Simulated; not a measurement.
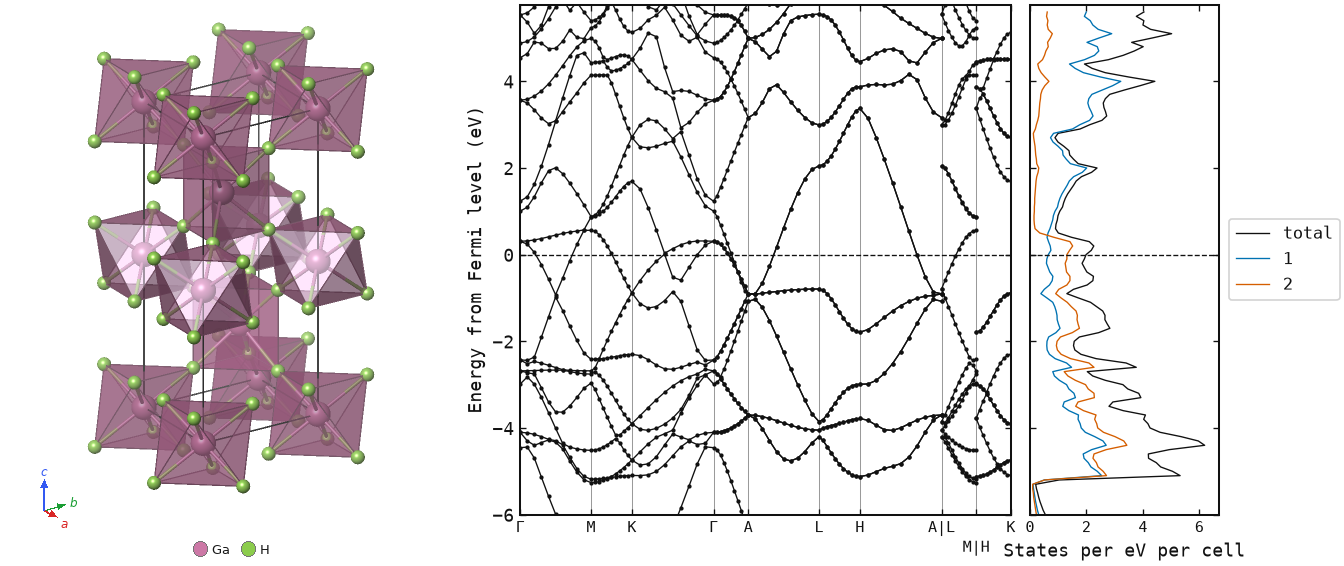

Band structure and density of states, beside the structure. Energies are counted from the Fermi level. The partial curves are projected on Löwdin-orthogonalised atomic shells.

Structure: GaH3, space group P6_3/mmc, 16 atoms in the cell.

Level of theory: DFT PBE, scalar-relativistic, plane waves, PAW, no spin polarisation, 12×12×6 k mesh, 420 eV cutoff, Gaussian smearing of 0.1 eV.

### Assign each number in the legend. The candidates: Ga, H.

1 is Ga; 2 is H.

### Is there a gap at the Fermi level?

A metal: 3 bands cross the Fermi level along this path.

The structure is an invented one, so it need not be a known or stable phase.

Cost: the PBE single point behind this (16 atoms in its input) needed 2.5 min of wall time on one thread of Arm Neoverse V2, with a peak memory of 1.2 GiB. The host was shared with other jobs. The program was a development build.
